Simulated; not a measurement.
## Geometry relaxation, with input and output: W16O3 (part 2 of 3)

Continued. System: W16O3 (slab, 19 atoms in the cell). Method: DFT PBE+D3(BJ), scalar-relativistic, plane waves, PAW, no spin polarisation; cutoff 420 eV, 3×3×1 k-mesh, Gaussian smearing of 0.1 eV. The structure derives from an entry of the Crystallography Open Database. The input holds or restrains some coordinates. It belongs to a series of runs on one base structure; here: 1 O3 a cell, donor, over a bridge W-W site.

Geometry of the input (Å; fractional positions):
```
6.3187  0.0000  0.0000
0.0000  6.3187  0.0000
0.0000  0.0000  23.5151
W  0.2500  0.7500  0.3402
W  0.2500  0.2500  0.3402
W  0.7500  0.7500  0.3402
W  0.7500  0.2500  0.3402
W  0.5000  0.5000  0.4074
W  0.5000  0.0000  0.4074
W  0.0000  0.5000  0.4074
W  0.0000  0.0000  0.4074
W  0.7500  0.2500  0.4778
W  0.7500  0.7500  0.4778
W  0.2500  0.2500  0.4778
W  0.2500  0.7500  0.4778
W  0.0000  0.0000  0.5381
W  0.0000  0.5000  0.5381
W  0.5000  0.0000  0.5381
W  0.5000  0.5000  0.5381
O  -0.1444  0.3519  0.6689
O  0.0000  0.2500  0.6359
O  0.1444  0.1481  0.6583
```

Output, continued
```
relax step  27: F+E_penalty+E_count = -167850.24015246 eV  Δ(F+E_penalty+E_count) = -1.577e-6 eV  max|allowed force component| = 3.013e-2 eV/Å  Δτ_max = 0.0000 Å  (3 SCF iters, accepted)
SCF 28 converged in 8 iterations: F = -167850.240860 eV  dr2 = 1.14e-8
relax step  28: F+E_penalty+E_count = -167850.24085987 eV  Δ(F+E_penalty+E_count) = -7.074e-4 eV  max|allowed force component| = 5.319e-2 eV/Å  Δτ_max = 0.0625 Å  (8 SCF iters, accepted)
SCF 29 converged in 6 iterations: F = -167850.243438 eV  dr2 = 4.63e-7
relax step  29: F+E_penalty+E_count = -167850.24343816 eV  Δ(F+E_penalty+E_count) = -2.578e-3 eV  max|allowed force component| = 1.688e-1 eV/Å  Δτ_max = 0.1018 Å  (6 SCF iters, dr2 threshold 2.69e-6 eV, accepted)
SCF 30 converged in 5 iterations: F = -167850.247414 eV  dr2 = 2.00e-5
relax step  30: F+E_penalty+E_count = -167850.24741385 eV  Δ(F+E_penalty+E_count) = -3.976e-3 eV  max|allowed force component| = 7.142e-1 eV/Å  Δτ_max = 0.1995 Å  (5 SCF iters, dr2 threshold 2.85e-5 eV, accepted)
SCF 31 converged in 5 iterations: F = -167850.255947 eV  dr2 = 7.09e-6
relax step  31: F+E_penalty+E_count = -167850.25594711 eV  Δ(F+E_penalty+E_count) = -8.533e-3 eV  max|allowed force component| = 7.285e-1 eV/Å  Δτ_max = 0.0993 Å  (5 SCF iters, dr2 threshold 1.00e-4 eV, accepted)
SCF 32 converged in 6 iterations: F = -167850.206022 eV  dr2 = 3.08e-5
relax step  32: F+E_penalty+E_count = -167850.20602221 eV  Δ(F+E_penalty+E_count) = +4.992e-2 eV  max|allowed force component| = 9.497e-1 eV/Å  Δτ_max = 0.2000 Å  (6 SCF iters, dr2 threshold 1.00e-4 eV, rejected (line search))
SCF 33 converged in 9 iterations: F = -167850.277043 eV  dr2 = 4.71e-8
relax step  33: F+E_penalty+E_count = -167850.27704263 eV  Δ(F+E_penalty+E_count) = -2.110e-2 eV  max|allowed force component| = 1.536e-1 eV/Å  Δτ_max = 0.0978 Å  (9 SCF iters, accepted)
SCF 34 converged in 8 iterations: F = -167850.286290 eV  dr2 = 1.74e-8
relax step  34: F+E_penalty+E_count = -167850.28628995 eV  Δ(F+E_penalty+E_count) = -9.247e-3 eV  max|allowed force component| = 1.700e-1 eV/Å  Δτ_max = 0.1000 Å  (8 SCF iters, accepted)
SCF 35 converged in 7 iterations: F = -167850.301790 eV  dr2 = 1.52e-6
relax step  35: F+E_penalty+E_count = -167850.30179027 eV  Δ(F+E_penalty+E_count) = -1.550e-2 eV  max|allowed force component| = 1.419e-1 eV/Å  Δτ_max = 0.1500 Å  (7 SCF iters, dr2 threshold 1.81e-6 eV, accepted)
SCF 36 converged in 7 iterations: F = -167850.310511 eV  dr2 = 3.62e-6
relax step  36: F+E_penalty+E_count = -167850.31051129 eV  Δ(F+E_penalty+E_count) = -8.721e-3 eV  max|allowed force component| = 5.326e-1 eV/Å  Δτ_max = 0.1966 Å  (7 SCF iters, dr2 threshold 1.40e-5 eV, accepted)
SCF 37 converged in 5 iterations: F = -167850.312920 eV  dr2 = 1.25e-5
relax step  37: F+E_penalty+E_count = -167850.31292013 eV  Δ(F+E_penalty+E_count) = -2.409e-3 eV  max|allowed force component| = 3.594e-1 eV/Å  Δτ_max = 0.0483 Å  (5 SCF iters, dr2 threshold 1.00e-4 eV, accepted)
SCF 38 converged in 6 iterations: F = -167850.316668 eV  dr2 = 3.89e-5
relax step  38: F+E_penalty+E_count = -167850.31666796 eV  Δ(F+E_penalty+E_count) = -3.748e-3 eV  max|allowed force component| = 1.442e-1 eV/Å  Δτ_max = 0.0600 Å  (6 SCF iters, dr2 threshold 5.88e-5 eV, accepted)
SCF 39 converged in 6 iterations: F = -167850.319111 eV  dr2 = 2.30e-6
relax step  39: F+E_penalty+E_count = -167850.31911091 eV  Δ(F+E_penalty+E_count) = -2.443e-3 eV  max|allowed force component| = 1.972e-1 eV/Å  Δτ_max = 0.0351 Å  (6 SCF iters, dr2 threshold 3.34e-6 eV, accepted)
SCF 40 converged in 5 iterations: F = -167850.320082 eV  dr2 = 3.43e-6
relax step  40: F+E_penalty+E_count = -167850.32008214 eV  Δ(F+E_penalty+E_count) = -9.712e-4 eV  max|allowed force component| = 9.234e-2 eV/Å  Δτ_max = 0.0184 Å  (5 SCF iters, dr2 threshold 6.26e-6 eV, accepted)
SCF 41 converged in 5 iterations: F = -167850.320855 eV  dr2 = 3.41e-7
relax step  41: F+E_penalty+E_count = -167850.32085502 eV  Δ(F+E_penalty+E_count) = -7.729e-4 eV  max|allowed force component| = 3.711e-2 eV/Å  Δτ_max = 0.0103 Å  (5 SCF iters, dr2 threshold 1.87e-6 eV, accepted)
iter 1 solved again at ethr=1.51e-10 eV; its pass at ethr=3.10e-3 eV (dr2=3.66e-7 eV) is discarded
SCF iter   1: F=—  HF=-167850.320951 eV  |F-HF|=—  |Δ(HF+E_count)|=         —  Δρ=4.57e-6  dr2=3.66e-7  ethr=1.51e-10  p=-0.379 e·Å  D=-7.30e-2 V/Å  ΔV_dip=1.72 eV  dr2_dipole=4.50e-8  V_vac-E_F(+/−)=5.91/4.19 eV  ⟨swp⟩=2.0  Hψ=1946  notcnv=0
efield: sawtooth ramp at fractional position 0.9846 (handed on by an earlier solve), width 0.0400; the density the first Hamiltonian is built on has a dipole p = -0.379 e·Å; the dipole correction subtracts the counter field D = -7.30e-2 V/Å, which shifts the + side's vacuum level by +1.72 eV against the − side's; the planar-averaged density in the ramp window peaks in size at 1.0e-6 e/Å³
preconditioner: auto → LDOS  [metal: Δε(μ)=0.067 eV  Ē_g=5.386 eV  σ=0.100 eV  W_gap=0.37  n_scr=156 (ndim 8)  ℏωp=12.9 eV  f_vac=0.613  D(μ)=13.22/eV (n_scr^D=66)  β→1.0]
SCF iter   2: F=—  HF=-167850.320855 eV  |F-HF|=—  |Δ(HF+E_count)|=   9.54e-5  Δρ=4.52e-6  dr2=3.05e-7  ethr=1.51e-10  p=-0.379 e·Å  D=-7.30e-2 V/Å  ΔV_dip=1.72 eV  dr2_dipole=2.10e-9  V_vac-E_F(+/−)=5.91/4.19 eV  ⟨swp⟩=3.0  Hψ=1338  notcnv=0
SCF iter   3: F=-167850.320855 eV  HF=-167850.320855 eV  |F-HF|=6.29e-8  |Δ(HF+E_count)|=   1.84e-8  Δρ=1.42e-6  dr2=3.02e-8  ethr=4.13e-11  p=-0.379 e·Å  D=-7.30e-2 V/Å  ΔV_dip=1.72 eV  dr2_dipole=4.33e-9  V_vac-E_F(+/−)=5.91/4.19 eV  ⟨swp⟩=4.4  Hψ=2720  notcnv=0
SCF 42 converged in 3 iterations: F = -167850.320855 eV  dr2 = 3.02e-8
relax step  42: F+E_penalty+E_count = -167850.32085530 eV  Δ(F+E_penalty+E_count) = -2.801e-7 eV  max|allowed force component| = 3.706e-2 eV/Å  Δτ_max = 0.0000 Å  (3 SCF iters, accepted)
```

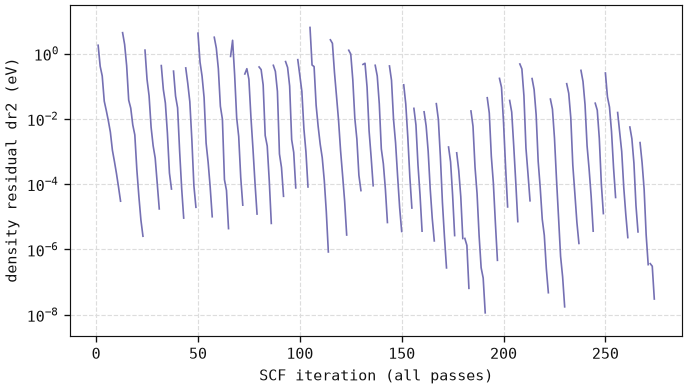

*Convergence of the self-consistent field: density residual dr2 against the SCF iteration. The dotted lines part the SCF passes of the relaxation: geometry steps, rejected trials and re-solves on a re-selected basis.*

The 42 passes take 3 to 12 iterations each, 274 in all.

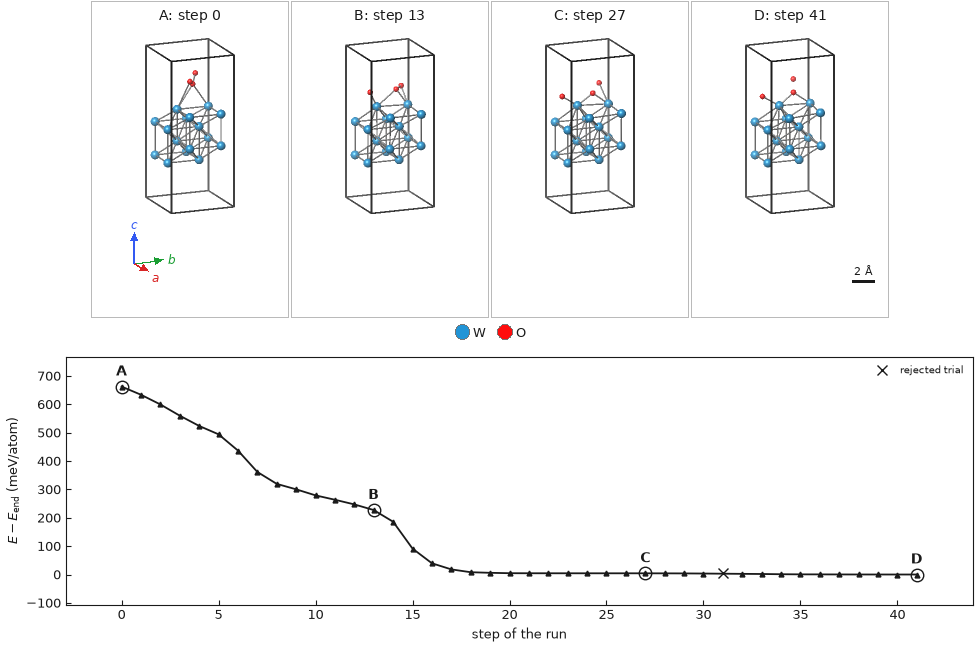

*Frames of the restrained relaxation (ball-and-stick view of the cell of the calculation, with the vacuum cut short (origin shifted), seen slightly off an axis) above the curves, on which the letters mark them (the first geometry is step 0 here and step 1 in the log).*

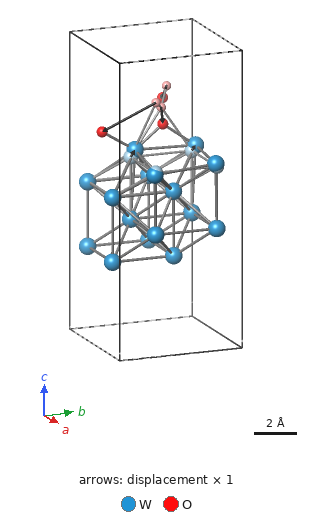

*Start (faint) and end (solid) with the displacements as black arrows, at true length (ball-and-stick view of the cell of the calculation, with the vacuum cut short (origin shifted), seen slightly off an axis).*

After 41 geometry steps the energy has fallen by 662 meV per atom. Largest force component left free by the constraints: 2.7 eV/Å at the start, 0.037 eV/Å at the end. The line search rejected the trial step at point 31 (counted from 0) and went back. The atom that moves furthest is O19 (2.95 Å). By element the largest moves are O 2.95 Å, W 0.41 Å. The lattice vectors keep their values. Among the contacts that change: W14–O19 5.058 → 1.881 Å, W16–O17 3.922 → 1.734 Å, O17–O18 1.360 → 3.432 Å, O18–O19 1.234 → 3.133 Å. New near contacts form: W13–O19 (3.11 → 2.00 Å), W14–O19 (5.06 → 1.88 Å), W16–O17 (3.92 → 1.73 Å). Near contacts open: O17–O18 (1.36 → 3.43 Å), O18–O19 (1.23 → 3.13 Å). Among the angles that change: W13–O18–W14 69.0° → 106.0°. (Atoms are counted from 1 in the order of the input.)

```
SCF converged after 3 iterations
Free energy (F): -167850.320855 eV
Harris-Foulkes:  -167850.320855 eV  (|F-HF|=6.29e-8)
Internal energy: -167850.254774 eV  (E = F + TS)
E sigma→0 (E₀):  -167850.287815 eV
Entropy (-TS):   -0.066081 eV (-3.478 meV/atom)
Fermi energy:    2.707283 eV
Dipole field:    D = -0.072942 V/Å  (p = -0.378462 e·Å, saw-weighted, corrected)
Work function:   Φ+ = 5.9105 eV   Φ− = 4.1953 eV
Levels:          The Fermi level and band energies are counted from a zero that moves with the ramp; work functions are not
--- Per-component energies (eV) ---
  E_band       = -5808.938231
  E_kinetic    = 7674.290444
  E_local      = -267096.741796  (includes V_loc(G=0)·N_el)
  E_nonlocal   = 167.243159
  E_hartree    = 129817.744322
  E_xc         = -4462.760970
  E_vxc        = -4063.569847  (∫ρ·V_xc dr)
  E_paw        = -137473.089234  (= ΣΔE_a)
  E_vpaw       = -2104.783316  (= ΣTr[D̂ρ^β])
  E_aug_tail   = 0.006220  (compensation charges beyond the density's cutoff)
  E_efield     = 0.013803  (sawtooth field / dipole correction)
  E_vefield    = -20.867775  (∫n·V_field dr)
  E_ewald      = 103530.124993
  E_disp       = -7.085714  (pairwise vdW)
  E_smearing   = -0.066081  (= −TS)
  E_closure    = 0.000000  (closes the sum)
  Σ components = -167850.320855   (vs F -167850.320855, Δ=0.00e0)
--- Forces (eV/Å), atoms counted from 1 ---
  atom   1  W      0.04044646     0.02797529     1.74935888
  atom   2  W      0.01084889     0.00955686     1.75274097
  atom   3  W     -0.04093391     0.02577855     1.75141479
  atom   4  W     -0.01221124     0.01191113     1.75361352
  atom   5  W     -0.00054826     0.11338645    -1.74887709
  atom   6  W     -0.00037679     0.10488716    -2.51149387
  atom   7  W      0.00091626    -0.14972446    -1.28452783
  atom   8  W     -0.00100111    -0.15095580    -1.46529186
  atom   9  W      0.01246774     0.00570729     0.00442766
  atom  10  W     -0.00642594     0.01426149     0.00147856
  atom  11  W     -0.01561586     0.00489010    -0.00109969
  atom  12  W      0.00835231     0.01822074     0.00200736
  atom  13  W      0.00288588     0.01398052    -0.00565928
  atom  14  W     -0.00016843    -0.01139831     0.02644951
  atom  15  W      0.00014258    -0.03706105     0.00845754
  atom  16  W      0.00412503     0.00486386     0.01181892
  atom  17  O      0.00045289     0.00027106    -0.01345725
  atom  18  O     -0.00365713    -0.00069724    -0.01021789
  atom  19  O      0.00030114    -0.00585010    -0.02125153
  max |Σ_I F_I| component: 1.09e-4 eV/Å
--- Band table (eV; the first three rows and the last of 5) ---
  k-point 0: bands = ["-71.9560", "-71.8006", "-71.2647", "-71.1390", "-71.0858", "-71.0802", "-71.0799", "-71.0711", "-71.0539", "-71.0300", "-71.0130", "-71.0044", "-70.9674", "-70.9627", "-70.9464", "-70.9164", "-36.6087", "-36.3396", "-36.1862", "-36.1036", "-36.0887", "-36.0648", "-36.0041", "-35.9537", "-35.8842", "-35.8560", "-35.8181", "-35.7960", "-35.7100", "-35.6484", "-35.6364", "-35.6289", "-35.5745", "-35.5257", "-35.5226", "-35.4366", "-35.4326", "-35.3742", "-35.3387", "-35.3123", "-35.2757", "-35.2567", "-35.2363", "-35.2163", "-35.1940", "-35.1921", "-35.1736", "-35.1658", "-35.1596", "-35.1468", "-35.1422", "-35.1198", "-35.0901", "-35.0566", "-35.0366", "-34.9263", "-34.9131", "-34.8948", "-34.8585", "-34.8549", "-34.8496", "-34.8429", "-34.7783", "-34.7710", "-16.4797", "-16.0983", "-15.0025", "-5.5899", "-3.6699", "-3.3915", "-3.3083", "-3.0723", "-2.8601", "-2.8165", "-2.7698", "-2.7121", "-2.6629", "-2.2899", "-2.1962", "-1.9860", "-1.9445", "-1.8872", "-1.4458", "-1.3845", "-1.3480", "-1.3357", "-1.2710", "-1.1869", "-1.0938", "-1.0522", "-0.7551", "-0.4870", "-0.4797", "-0.0303", "0.0398", "0.1315", "0.1830", "0.2380", "0.2778", "0.3771", "0.3960", "0.7875", "0.8228", "0.8532", "0.9972", "1.1571", "1.5768", "1.6038", "1.7047", "1.9007", "1.9953", "2.0670", "2.1680", "2.2392", "2.2946", "2.3920", "2.4507", "2.5608", "2.7451", "2.7979", "2.8724", "2.9582", "2.9782", "3.2246", "3.2484", "3.5038", "3.5876", "3.6172", "4.0836", "4.1687", "4.1918", "4.3504", "4.4432", "4.6276", "4.7033", "4.8314", "4.8391", "4.8483", "5.0418", "5.0581", "5.0939", "5.1464", "5.2464", "5.4233", "5.4250", "5.6641"]
  k-point 1: bands = ["-71.9559", "-71.8008", "-71.2642", "-71.1284", "-71.0989", "-71.0856", "-71.0780", "-71.0732", "-71.0498", "-71.0288", "-71.0136", "-71.0073", "-70.9666", "-70.9510", "-70.9472", "-70.9222", "-36.5638", "-36.3264", "-36.2217", "-36.1165", "-36.0714", "-36.0707", "-35.9729", "-35.9041", "-35.8350", "-35.8338", "-35.8157", "-35.7586", "-35.7099", "-35.6809", "-35.6434", "-35.6202", "-35.6105", "-35.5626", "-35.5519", "-35.5025", "-35.4110", "-35.4043", "-35.3925", "-35.3821", "-35.3225", "-35.3143", "-35.2559", "-35.2457", "-35.2115", "-35.1844", "-35.1624", "-35.1514", "-35.1279", "-35.1127", "-35.0795", "-35.0483", "-35.0282", "-35.0043", "-34.9750", "-34.9355", "-34.9062", "-34.8983", "-34.8938", "-34.8817", "-34.8674", "-34.8527", "-34.8166", "-34.7705", "-16.3761", "-16.1742", "-15.0021", "-5.0743", "-3.9900", "-3.6223", "-3.2187", "-2.9554", "-2.6958", "-2.6219", "-2.4568", "-2.3363", "-2.1494", "-2.0906", "-2.0819", "-1.9313", "-1.8901", "-1.7981", "-1.6576", "-1.4906", "-1.4621", "-1.3242", "-1.2561", "-1.1989", "-1.0508", "-0.8727", "-0.7078", "-0.6364", "-0.5494", "-0.2676", "-0.0873", "0.0695", "0.1686", "0.1929", "0.2685", "0.3808", "0.4583", "0.5988", "0.7231", "0.9025", "0.9114", "1.2618", "1.3876", "1.4935", "1.5532", "1.6071", "1.6619", "1.7791", "1.9118", "1.9139", "2.0277", "2.1939", "2.3365", "2.3478", "2.4200", "2.6717", "2.8343", "2.9649", "3.0590", "3.1016", "3.2053", "3.2958", "3.5545", "3.7115", "3.8713", "3.9053", "4.0285", "4.0954", "4.1976", "4.3535", "4.4031", "4.4297", "4.4709", "4.5972", "4.6754", "4.7434", "5.0232", "5.0902", "5.2169", "5.2768", "5.3867", "5.4056"]
  k-point 2: bands = ["-71.9560", "-71.8006", "-71.2646", "-71.1278", "-71.0992", "-71.0848", "-71.0778", "-71.0734", "-71.0516", "-71.0290", "-71.0138", "-71.0041", "-70.9628", "-70.9604", "-70.9446", "-70.9208", "-36.6077", "-36.3360", "-36.1783", "-36.0877", "-36.0805", "-36.0460", "-35.9745", "-35.8887", "-35.8619", "-35.8199", "-35.8110", "-35.7559", "-35.7248", "-35.7227", "-35.6597", "-35.6214", "-35.6065", "-35.5924", "-35.5428", "-35.4909", "-35.4016", "-35.3974", "-35.3634", "-35.3426", "-35.3207", "-35.2972", "-35.2701", "-35.2592", "-35.2381", "-35.1918", "-35.1639", "-35.1466", "-35.1395", "-35.1254", "-35.0682", "-35.0500", "-35.0240", "-35.0024", "-34.9719", "-34.9255", "-34.9076", "-34.9024", "-34.8915", "-34.8895", "-34.8718", "-34.8502", "-34.8070", "-34.7779", "-16.4786", "-16.0982", "-15.0035", "-5.0135", "-3.6774", "-3.5982", "-3.3593", "-3.2747", "-2.8446", "-2.7424", "-2.5222", "-2.2811", "-2.2457", "-2.1680", "-2.0168", "-1.8759", "-1.8039", "-1.6092", "-1.5045", "-1.3310", "-1.3183", "-1.2570", "-1.1693", "-1.1600", "-1.0532", "-0.8169", "-0.6861", "-0.6158", "-0.3048", "-0.2526", "-0.0983", "0.0002", "0.1060", "0.2052", "0.2471", "0.3360", "0.4903", "0.5712", "0.6864", "0.7373", "0.9590", "1.2092", "1.2583", "1.3932", "1.4706", "1.5135", "1.6037", "1.6392", "1.9466", "2.0938", "2.1638", "2.2065", "2.2317", "2.3941", "2.4870", "2.6561", "2.7391", "3.0037", "3.0675", "3.0851", "3.2131", "3.3479", "3.4716", "3.6756", "3.8095", "3.8674", "4.0540", "4.1937", "4.2600", "4.3401", "4.3419", "4.4068", "4.4741", "4.5325", "4.5995", "4.7580", "4.7759", "4.8297", "5.0433", "5.1144", "5.3758", "5.4388"]
```

Cost: the PBE+D3(BJ) relaxation behind this (19 atoms in its input) took 34 min of wall time on 4 threads of Intel Xeon at 2.5 GHz (Skylake/Cascade Lake), with a peak memory of 2.8 GiB. The command was `dft run input.yaml --threads 4 --pin off --max-ram 10240MiB --backend cpu --events-out ev --progress --plain --runs-dir out`. The host was shared, so the time is rough. The program was a development build.
